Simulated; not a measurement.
# S_O in TiO2 (I4_1/amd), charge −1

Aim: the structure, spin and electronic states of S_O in TiO2 (I4_1/amd) with charge −1. The model is a cell of 48 host atoms with 1 O taken out and 1 S put in.

Calculated with an electronic-structure code; plane-wave PAW DFT, PBEsol; relaxation and single points of a defect supercell at fixed charge in a uniform background.

## (1) Starting point

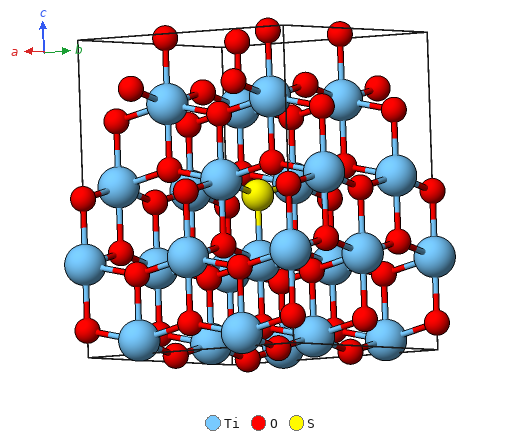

Start, viewed slightly off an axis; titanium blue, oxygen red, sulfur yellow. Some periodic images of atoms are drawn too.

The cell holds 48 atoms: 16 Ti, 31 O and 1 S. Its edges and angles: a = 7.538 Å, b = 7.538 Å, c = 9.558 Å, α = 90.0°, β = 90.0°, γ = 90.0°. It derives from TiO2 (space group I4_1/amd). Nearest the centre at fractional (0.500, 0.250, 0.457): S29 at 0.00 Å, Ti26 at 1.93 Å, Ti2 at 1.93 Å, Ti27 at 1.98 Å, O36 at 2.46 Å, O12 at 2.46 Å, O10 at 2.79 Å, O22 at 2.79 Å. The cell carries charge −1.

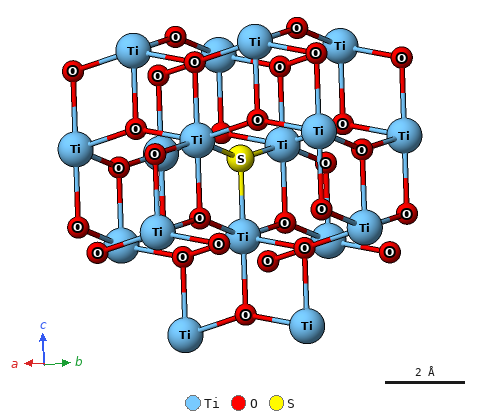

The atoms within 5 Å of the centre.

Coordinates:

```xyz
48
Lattice="7.5376 0.0000 0.0000 0.0000 7.5376 0.0000 0.0000 0.0000 9.5583" Properties=species:S:1:pos:R:3 pbc="T T T"
Ti    0.0000    0.0000    0.0000
Ti    1.8844    1.8844    4.7792
Ti    0.0000    1.8844    2.3896
Ti    1.8844    0.0000    7.1687
O     0.0000    1.8844    4.3723
O     1.8844    0.0000    9.1514
O     0.0000    0.0000    1.9827
O     1.8844    1.8844    6.7618
O     0.0000    1.8844    0.4069
O     1.8844    0.0000    5.1860
O     0.0000    0.0000    7.5756
O     1.8844    1.8844    2.7965
Ti    0.0000    3.7688    0.0000
Ti    1.8844    5.6532    4.7792
Ti    0.0000    5.6532    2.3896
Ti    1.8844    3.7688    7.1687
O     0.0000    5.6532    4.3723
O     1.8844    3.7688    9.1514
O     0.0000    3.7688    1.9827
O     1.8844    5.6532    6.7618
O     0.0000    5.6532    0.4069
O     1.8844    3.7688    5.1860
O     0.0000    3.7688    7.5756
O     1.8844    5.6532    2.7965
Ti    3.7688    0.0000    0.0000
Ti    5.6532    1.8844    4.7792
Ti    3.7688    1.8844    2.3896
Ti    5.6532    0.0000    7.1687
S     3.7688    1.8844    4.3723
O     5.6532    0.0000    9.1514
O     3.7688    0.0000    1.9827
O     5.6532    1.8844    6.7618
O     3.7688    1.8844    0.4069
O     5.6532    0.0000    5.1860
O     3.7688    0.0000    7.5756
O     5.6532    1.8844    2.7965
Ti    3.7688    3.7688    0.0000
Ti    5.6532    5.6532    4.7792
Ti    3.7688    5.6532    2.3896
Ti    5.6532    3.7688    7.1687
O     3.7688    5.6532    4.3723
O     5.6532    3.7688    9.1514
O     3.7688    3.7688    1.9827
O     5.6532    5.6532    6.7618
O     3.7688    5.6532    0.4069
O     5.6532    3.7688    5.1860
O     3.7688    3.7688    7.5756
O     5.6532    5.6532    2.7965
```

Screening for the image-charge correction: ε∞ = (6.85, 6.85, 6.28), ε0 = (61.30, 61.30, 29.32), computed on the host (DFPT, PBEsol).

The cell's shortest repeat is 7.5 Å.

The run is spin-polarised, with the moment locked to 1 μB.

## (2) Geometry, PBEsol

Random displacements of about 0.05 Å break the site symmetry at the start, so that the relaxation can reach a distorted minimum if there is one. Forces are taken at the zone centre alone. The cell holds 1 electron more than the neutral one, with a uniform background that keeps it neutral on the whole. The electron count is odd, so at least one spin is unpaired; this run locks the moment at 1 μB.

Input file qm1_M1.relax/input.yaml:

```yaml
crystal:
  lattice:
    - [3.76879187, 0.0, 0.0]
    - [0.0, 3.76879187, 0.0]
    - [0.0, 0.0, 9.55830922]
  atoms:
    - { symbol: Ti, position: [0.0, 0.0, 0.0] }
    - { symbol: Ti, position: [0.5, 0.5, 0.5] }
    - { symbol: Ti, position: [0.0, 0.5, 0.25] }
    - { symbol: Ti, position: [0.5, 0.0, 0.75] }
    - { symbol: O, position: [0.0, 0.5, 0.45743034] }
    - { symbol: O, position: [0.5, 0.0, 0.95743034] }
    - { symbol: O, position: [0.0, 0.0, 0.20743034] }
    - { symbol: O, position: [0.5, 0.5, 0.70743034] }
    - { symbol: O, position: [0.0, 0.5, 0.04256966] }
    - { symbol: O, position: [0.5, 0.0, 0.54256966] }
    - { symbol: O, position: [0.0, 0.0, 0.79256966] }
    - { symbol: O, position: [0.5, 0.5, 0.29256966] }
  supercell: [2, 2, 1]
  defects: [{ substitution: { at: 28, symbol: S } }]
total_charge: -1
basis:
  ecutwfc: 420
  xc_grid: 2
hamiltonian:
  xc: pbesol
kpoints:
  mp_grid: { grid: [1, 1, 1] }
magnetization:
  spin_polarized: true
  initial_magnetization: 1
  spin_locking: { lock_magnetization: hard }
scf:
  occupations: { method: fixed }
  max_iter: 60
output:
  forces: true
  charged_corrections: { epsilon: [6.85, 6.85, 6.28], static_epsilon: [61.3, 61.3, 29.32] }
relax:
  f_tol: 0.02
  max_steps: 80
  random_displacement: { amplitude: 0.05, seed: 5556 }
checkpoint:
  write: "../qm1_M1.relax.run"
  compress: false
  write_wavefunctions: true
  write_every: 100000
```

Command:

```console
> dft run input.yaml --threads 2 --pin off --max-ram 3768MiB --backend cpu --events-out ev --progress --plain --runs-dir out
```

Numbers of over 12 decimals in the logs are rounded to 6 here.

Output:

```text
[... repeated set-up lines and file paths are left out, and long positions are rounded to six places ...]
Engine: dft, aarch64-unknown-linux-gnu
Pseudopotentials: kind: paw
Pseudopotential: Ti, paw, valence charge 12, recommended cutoff 420 eV (normal), Ti.paw
Pseudopotential: O, paw, valence charge 6, recommended cutoff 420 eV (normal), O.paw
Pseudopotential: S, paw, valence charge 6, recommended cutoff 420 eV (normal), S.paw
Functional definition: PBEsol
  exchange = pbesol_x
  correlation = pbesol_c
Crystal: 48 atoms, lattice volume = 543.057 Å³
Basis set: ecut = 420 eV, 10615 PW (Γ), exchange–correlation on 108×108×128 points (8 copies of the dense FFT grid, shifted against one another)
Bands: 241, of which v1, the nominal top of the filled ones, is band 193 counted from 1 (192 counted from 0)
Symmetry: 1 space group operations
k-points: 1
Non-local potential: Ti, projectors of the file, l = 0: 3, l = 1: 2, l = 2: 3, l = 3: 1
Non-local potential: O, projectors of the file, l = 0: 2, l = 1: 2, l = 2: 1
Non-local potential: S, projectors of the file, l = 0: 2, l = 1: 2, l = 2: 2
PAW form: soft (Blöchl's): semilocal exchange-correlation on the pseudo side does not see the compensation charge
PAW frozen core: Ti, regenerated for the run's functional, and the local potential with it (the file was generated under x = pbe(κ = 0.804, μ = 0.219515), c = pbe(β = 0.066725))
PAW frozen core: O, regenerated for the run's functional, and the local potential with it (the file was generated under x = pbe(κ = 0.804, μ = 0.219515), c = pbe(β = 0.066725))
PAW frozen core: S, regenerated for the run's functional, and the local potential with it (the file was generated under x = pbe(κ = 0.804, μ = 0.219515), c = pbe(β = 0.066725))
PAW one-centre angular grid: Ti, 590 points (default); XC on 64 Gauss nodes
PAW one-centre angular grid: O, 110 points (default); XC on 64 Gauss nodes
PAW one-centre angular grid: S, 110 points (default); XC on 64 Gauss nodes
Initial density: superposition of atomic densities (chi_scale 0.1, normalization cell, long waves kept (reshape's long-wave potential 0.23 eV rms))
Starting moments: Σ|m| = 1 μB on 48 of 48 sites
Initial wavefunctions: pseudopotential atomic-orbital guess
Functional: x = pbesol(κ = 0.804, μ = 0.123457), c = pbesol(β = 0.046)
SCF iter   1: F=—  HF=-57912.840328 eV  |F-HF|=—  |Δ(HF+E_count)|=         —  Δρ=3.10e-2 (↑3.10e-2 ↓2.81e-2)  dr2=2.83e1  dr2_m=1.65e-1  M=1.000 μB ∫|m|=1.060 μB  β_m=0.30  ethr=3.10e-3  ⟨swp⟩=4.0  Hψ=1370  notcnv=0  defer=82
preconditioner: auto → Resta (q_TF=auto, 2.576 Å⁻¹)  ε∞=7.6  [insulator: Δε(μ)=0.697 eV  Ē_g=9.912 eV  n_scr=138 (ndim 8)  ℏωp=25.5 eV  f_vac=0.000  ε∞_Penn≈7.6]
spin=Collinear: Resta preconditioning applied to the charge; magnetization (m = ρ↑ − ρ↓) channel mixes plain (no charge-response kernel on spin).
SCF iter   2: F=—  HF=-57909.974822 eV  |F-HF|=—  |Δ(HF+E_count)|=    2.87e0  Δρ=1.99e-2 (↑1.99e-2 ↓1.99e-2)  dr2=1.14e1  dr2_m=4.06e-2  M=1.000 μB ∫|m|=1.044 μB  β_m=0.49  ethr=3.10e-3  ⟨swp⟩=3.0  Hψ=888  notcnv=0  defer=85
SCF iter   3: F=—  HF=-57908.225494 eV  |F-HF|=—  |Δ(HF+E_count)|=    1.75e0  Δρ=1.02e-2 (↑1.01e-2 ↓1.02e-2)  dr2=3.14e0  dr2_m=5.36e-3  M=1.000 μB ∫|m|=1.121 μB  β_m=0.53  ethr=2.96e-3  ⟨swp⟩=2.0  Hψ=720  notcnv=0  defer=88
SCF iter   4: F=—  HF=-57907.710174 eV  |F-HF|=—  |Δ(HF+E_count)|=   5.15e-1  Δρ=4.94e-3 (↑4.94e-3 ↓3.35e-3)  dr2=4.87e-1  dr2_m=2.00e-2  M=1.000 μB ∫|m|=1.257 μB  β_m=0.66  ethr=8.15e-4  ⟨swp⟩=2.0  Hψ=721  notcnv=0  defer=90
SCF iter   5: F=—  HF=-57907.749513 eV  |F-HF|=—  |Δ(HF+E_count)|=   3.93e-2  Δρ=3.42e-3 (↑3.42e-3 ↓2.31e-3)  dr2=2.53e-1  dr2_m=4.31e-3  M=1.000 μB ∫|m|=1.299 μB  β_m=0.60  ethr=1.27e-4  ⟨swp⟩=2.0  Hψ=628  notcnv=0  defer=93
SCF iter   6: F=—  HF=-57907.741576 eV  |F-HF|=—  |Δ(HF+E_count)|=   7.94e-3  Δρ=1.22e-3 (↑1.22e-3 ↓1.07e-3)  dr2=3.01e-2  dr2_m=2.40e-4  M=1.000 μB ∫|m|=1.311 μB  β_m=0.65  ethr=6.56e-5  ⟨swp⟩=2.5  Hψ=595  notcnv=0  defer=92
SCF iter   7: F=—  HF=-57907.758735 eV  |F-HF|=—  |Δ(HF+E_count)|=   1.72e-2  Δρ=9.51e-4 (↑9.51e-4 ↓6.56e-4)  dr2=1.43e-2  dr2_m=4.94e-4  M=1.000 μB ∫|m|=1.318 μB  β_m=0.63  ethr=7.82e-6  ⟨swp⟩=2.0  Hψ=649  notcnv=0  defer=93
SCF iter   8: F=—  HF=-57907.761830 eV  |F-HF|=—  |Δ(HF+E_count)|=   3.09e-3  Δρ=2.66e-4 (↑2.66e-4 ↓2.41e-4)  dr2=1.24e-3  dr2_m=1.60e-5  M=1.000 μB ∫|m|=1.317 μB  β_m=0.69  ethr=3.71e-6  ⟨swp⟩=2.0  Hψ=645  notcnv=0  defer=93
SCF iter   9: F=—  HF=-57907.762772 eV  |F-HF|=—  |Δ(HF+E_count)|=   9.42e-4  Δρ=1.35e-4 (↑1.35e-4 ↓1.21e-4)  dr2=3.50e-4  dr2_m=2.62e-6  M=1.000 μB ∫|m|=1.316 μB  β_m=0.62  ethr=3.23e-7  ⟨swp⟩=2.0  Hψ=699  notcnv=0  defer=93
SCF iter  10: F=—  HF=-57907.762892 eV  |F-HF|=—  |Δ(HF+E_count)|=   1.20e-4  Δρ=4.53e-5 (↑4.53e-5 ↓4.09e-5)  dr2=3.48e-5  dr2_m=8.65e-7  M=1.000 μB ∫|m|=1.315 μB  β_m=0.70  ethr=9.10e-8  ⟨swp⟩=2.0  Hψ=592  notcnv=0  defer=92
SCF iter  11: F=—  HF=-57907.762930 eV  |F-HF|=—  |Δ(HF+E_count)|=   3.83e-5  Δρ=3.00e-5 (↑3.00e-5 ↓2.26e-5)  dr2=1.55e-5  dr2_m=3.10e-7  M=1.000 μB ∫|m|=1.314 μB  β_m=0.67  ethr=2.60e-9  ⟨swp⟩=4.0  Hψ=1448  notcnv=0
SCF iter  12: F=—  HF=-57907.762936 eV  |F-HF|=—  |Δ(HF+E_count)|=   5.50e-6  Δρ=1.46e-5 (↑1.46e-5 ↓1.03e-5)  dr2=4.15e-6  dr2_m=5.48e-8  M=1.000 μB ∫|m|=1.314 μB  β_m=0.60  ethr=2.60e-9  ⟨swp⟩=3.0  Hψ=1256  notcnv=0
SCF iter  13: F=-57907.762936 eV  HF=-57907.762936 eV  |F-HF|=7.81e-9  |Δ(HF+E_count)|=   5.01e-7  Δρ=6.68e-6 (↑6.68e-6 ↓5.14e-6)  dr2=8.10e-7  dr2_m=2.55e-8  M=1.000 μB ∫|m|=1.314 μB  ethr=1.08e-9  ⟨swp⟩=3.0  Hψ=1069  notcnv=0
SCF 1 converged in 13 iterations: F = -57907.762936 eV  dr2 = 8.10e-7
  greatest PAW one-centre occupation: 0.999 electrons in one spin orbital (limit 2), on the Ti atom at site 13 (counted from 0), in its partial waves of l = 0
relax step   1: F+E_penalty+E_count = -57907.76293602 eV  Δ(F+E_penalty+E_count) = +0.000e0 eV  max|allowed force component| = 8.448e0 eV/Å  Δτ_max = 0.0000 Å  (13 SCF iters, dr2 threshold 1.00e-5 eV, accepted)
[... the SCF cycles and remarks between the steps are left out from here to the last step ...]
relax step   2: F+E_penalty+E_count = -57910.47281007 eV  Δ(F+E_penalty+E_count) = -2.710e0 eV  max|allowed force component| = 1.284e0 eV/Å  Δτ_max = 0.1668 Å  (9 SCF iters, dr2 threshold 1.00e-4 eV, accepted)
relax step   3: F+E_penalty+E_count = -57910.70751849 eV  Δ(F+E_penalty+E_count) = -2.347e-1 eV  max|allowed force component| = 1.429e0 eV/Å  Δτ_max = 0.2000 Å  (9 SCF iters, dr2 threshold 1.00e-4 eV, accepted)
relax step   4: F+E_penalty+E_count = -57911.14801348 eV  Δ(F+E_penalty+E_count) = -4.405e-1 eV  max|allowed force component| = 4.849e-1 eV/Å  Δτ_max = 0.2000 Å  (8 SCF iters, dr2 threshold 1.00e-4 eV, accepted)
relax step   5: F+E_penalty+E_count = -57911.37873123 eV  Δ(F+E_penalty+E_count) = -2.307e-1 eV  max|allowed force component| = 4.510e-1 eV/Å  Δτ_max = 0.1958 Å  (8 SCF iters, dr2 threshold 2.71e-5 eV, accepted)
relax step   6: F+E_penalty+E_count = -57911.54792801 eV  Δ(F+E_penalty+E_count) = -1.692e-1 eV  max|allowed force component| = 3.167e-1 eV/Å  Δτ_max = 0.1957 Å  (9 SCF iters, dr2 threshold 2.34e-5 eV, accepted)
relax step   7: F+E_penalty+E_count = -57911.62581249 eV  Δ(F+E_penalty+E_count) = -7.788e-2 eV  max|allowed force component| = 1.580e-1 eV/Å  Δτ_max = 0.1544 Å  (8 SCF iters, dr2 threshold 4.95e-5 eV, accepted)
relax step   8: F+E_penalty+E_count = -57911.64911835 eV  Δ(F+E_penalty+E_count) = -2.331e-2 eV  max|allowed force component| = 8.759e-2 eV/Å  Δτ_max = 0.0974 Å  (9 SCF iters, dr2 threshold 6.21e-6 eV, accepted)
relax step   9: F+E_penalty+E_count = -57911.65386080 eV  Δ(F+E_penalty+E_count) = -4.742e-3 eV  max|allowed force component| = 4.555e-2 eV/Å  Δτ_max = 0.0271 Å  (7 SCF iters, dr2 threshold 1.91e-6 eV, accepted)
relax step  10: F+E_penalty+E_count = -57911.65481650 eV  Δ(F+E_penalty+E_count) = -9.557e-4 eV  max|allowed force component| = 1.969e-2 eV/Å  Δτ_max = 0.0170 Å  (8 SCF iters, dr2 threshold 5.61e-7 eV, accepted)
iter 1 solved again at ethr=2.37e-11 eV; its pass at ethr=3.10e-3 eV (dr2=9.13e-8 eV) is discarded
SCF iter   1: F=—  HF=-57911.654816 eV  |F-HF|=—  |Δ(HF+E_count)|=         —  Δρ=2.18e-6 (↑2.18e-6 ↓1.95e-6)  dr2=9.23e-8  dr2_m=6.48e-10  M=1.000 μB ∫|m|=1.324 μB  β_m=0.30  ethr=2.37e-11  ⟨swp⟩=1.0  Hψ=1176  notcnv=0  defer=89
SCF iter   2: F=-57911.654817 eV  HF=-57911.654817 eV  |F-HF|=2.62e-8  |Δ(HF+E_count)|=   8.10e-9  Δρ=1.20e-6 (↑1.20e-6 ↓1.18e-6)  dr2=3.48e-8  dr2_m=1.29e-10  M=1.000 μB ∫|m|=1.324 μB  ethr=2.37e-11  ⟨swp⟩=3.0  Hψ=1067  notcnv=0
SCF 11 converged in 2 iterations: F = -57911.654817 eV  dr2 = 3.48e-8
relax step  11: F+E_penalty+E_count = -57911.65481653 eV  Δ(F+E_penalty+E_count) = -3.400e-8 eV  max|allowed force component| = 1.970e-2 eV/Å  Δτ_max = 0.0000 Å  (2 SCF iters, accepted)
NSCF: frozen V_eff on 1 k-points
the band table was solved once a step of the walk had ended and its energy, with any forces and stress, was formed, with the checks that follow a solve (2051 applications of the Hamiltonian). They found nothing against the state; [...]
SCF converged after 2 iterations
Magnetization: 1.0000 μB (193.0000 up, 192.0000 down)
Absolute magnetization: 1.3161 μB (∫|ρ↑−ρ↓|, with the PAW one-centre terms)
Spin contamination: 0.0017 ħ² per cell (⟨S²⟩ above its minimum at these occupations)
Per-site moments (μB) at R_I (Å): [(0.088444, 0.793142), (0.000180458, 0.751705), (0.043461, 0.783854), [... 45 left out ...]
Free energy (F): -57911.654817 eV
Harris-Foulkes:  -57911.654817 eV  (|F-HF|=2.62e-8)
Internal energy: -57911.654817 eV  (E = F + TS)
E sigma→0 (E₀):  -57911.654817 eV
Fermi energy:    9.815293 (↑ 9.815293, ↓ 7.925298) eV
--- Per-component energies (eV) ---
  E_band       = -3499.410898
  E_kinetic    = 9928.514632
  E_local      = -28167.059670  (includes V_loc(G=0)·N_el)
  E_nonlocal   = 1597.331459
  E_hartree    = 10949.067065
  E_xc         = -3932.916773
  E_vxc        = -4971.027060  (∫ρ·V_xc dr)
  E_paw        = -21633.790930  (= ΣΔE_a)
  E_vpaw       = -3785.383483  (= ΣTr[D̂ρ^β])
  E_aug_tail   = 0.078148  (compensation charges beyond the density's cutoff)
  E_ewald      = -26656.264772
  E_core_change = 3.386023  (= ΣΔE_core)
  E_smearing   = -0.000000  (= −TS)
  E_closure    = 0.000000  (closes the sum)
  E_deformation_potential = -17.617487  (in the stress; not in F)
  Σ components = -57911.654817   (vs F -57911.654817, Δ=0.00e0)
--- Forces (eV/Å), atoms counted from 1 ---
  atom   1  Ti    -0.00275941     0.00312931    -0.00094927
  atom   2  Ti     0.00082631     0.01197950     0.00851406
  [... 7 atoms left out ...]
  atom  10  O     -0.00007359    -0.00452340     0.00641730
  [... 1 atom left out ...]
  atom  12  O     -0.00469665     0.00563614    -0.00585326
  [... 9 atoms left out ...]
  atom  22  O      0.00110444    -0.00082600     0.00231837
  [... 3 atoms left out ...]
  atom  26  Ti     0.00214481     0.01585090     0.00347192
  atom  27  Ti     0.00277399    -0.00241468    -0.00653458
  [... 1 atom left out ...]
  atom  29  S      0.00343859    -0.00360185    -0.00294882
  [... 4 atoms left out ...]
  atom  34  O      0.00198649    -0.01273545     0.00860266
  [... 1 atom left out ...]
  atom  36  O      0.00011426     0.00100939    -0.00133702
  [... 9 atoms left out ...]
  atom  46  O     -0.00035876    -0.00450529     0.00522885
  [... 2 atoms left out ...]
  max |Σ_I F_I| component: 2.53e-5 eV/Å
--- Charged-cell corrections in eV (Makov–Payne, q = -1.000 e, ε = [61.300, 61.300, 29.320]) ---
  F (periodic)     = -57911.654817  (uncorrected; the corrections below are reported, never added to it)
  E_corr1          = +0.044613  (monopole, q²α_M/2ε̄L, of the cell on which ε is isotropic)
  F Makov-Payne    = -57911.610204  (F + E_corr1; no measured alignment; for a localised charge, not one spread in a band: unchecked)
  no potential alignment in this run, which stands beside a crystal: run the host's input off dft write-host-input, and read the two finished runs by dft place-levels (neither reads a slab, a wire or a sheet, whose cell leaves a vacuum)
--- Band table (eV) ---
  k-point 0 ↑: bands = ["-48.4980", "-48.3943", "-48.3869", "-48.3786", [... 233 left out ...] "12.5173", "12.6021", "12.7004", "12.7173"]
  k-point 0 ↓: bands = ["-48.4379", "-48.3307", "-48.3223", "-48.3099", [... 233 left out ...] "12.6219", "12.7067", "12.7554", "12.8190"]
--- Relaxed structure (11 steps of the walk, 11 accepted, 0 SCFs on fresh bases) ---
  F+E_penalty+E_count = -57911.65481653 eV   max|allowed force component| = 1.970e-2 eV/Å
  atoms:
    - { symbol: Ti, position: [0.000254, 0.003634, 0.001201] }
    - { symbol: Ti, position: [0.233348, 0.262813, 0.501172] }
    [... 7 atoms left out ...]
    - { symbol: O, position: [0.204424, -0.011325, 0.546751] }
    [... 1 atom left out ...]
    - { symbol: O, position: [0.250440, 0.270417, 0.295166] }
    [... 9 atoms left out ...]
    - { symbol: O, position: [0.254869, 0.499720, 0.542180] }
    [... 3 atoms left out ...]
    - { symbol: Ti, position: [0.766653, 0.262786, 0.501189] }
    - { symbol: Ti, position: [0.500072, 0.251584, 0.245030] }
    [... 1 atom left out ...]
    - { symbol: S, position: [0.499995, 0.138689, 0.478470] }
    [... 4 atoms left out ...]
    - { symbol: O, position: [0.795622, -0.011234, 0.546712] }
    [... 1 atom left out ...]
    - { symbol: O, position: [0.749505, 0.270611, 0.295157] }
    [... 9 atoms left out ...]
    - { symbol: O, position: [0.745219, 0.499735, 0.542192] }
    [... 2 atoms left out ...]
```

Run time: 2.4 min. Hardware: 2 threads of Arm Neoverse V1, shared host; peak memory 1.1 GiB; 4.7 min of CPU time.

(Continued in part 2 of 3.)

[Logs are printed without paths, hosts, clocks, repeated set-up lines and the standing remarks that a program may print on its own settings, such as how far it seeks lower states.]

[Hosts, paths, dates, database ids (printed as entryN), source tags and the programs' standing remarks are cut or masked in the printed files.]

[A defect's name tells the site on which it was built; relaxed atoms can leave that site.]

[For some hosts the program warned that the k-mesh of the response run may be too coarse for force constants and the static dielectric constant; such warnings are not shown here.]
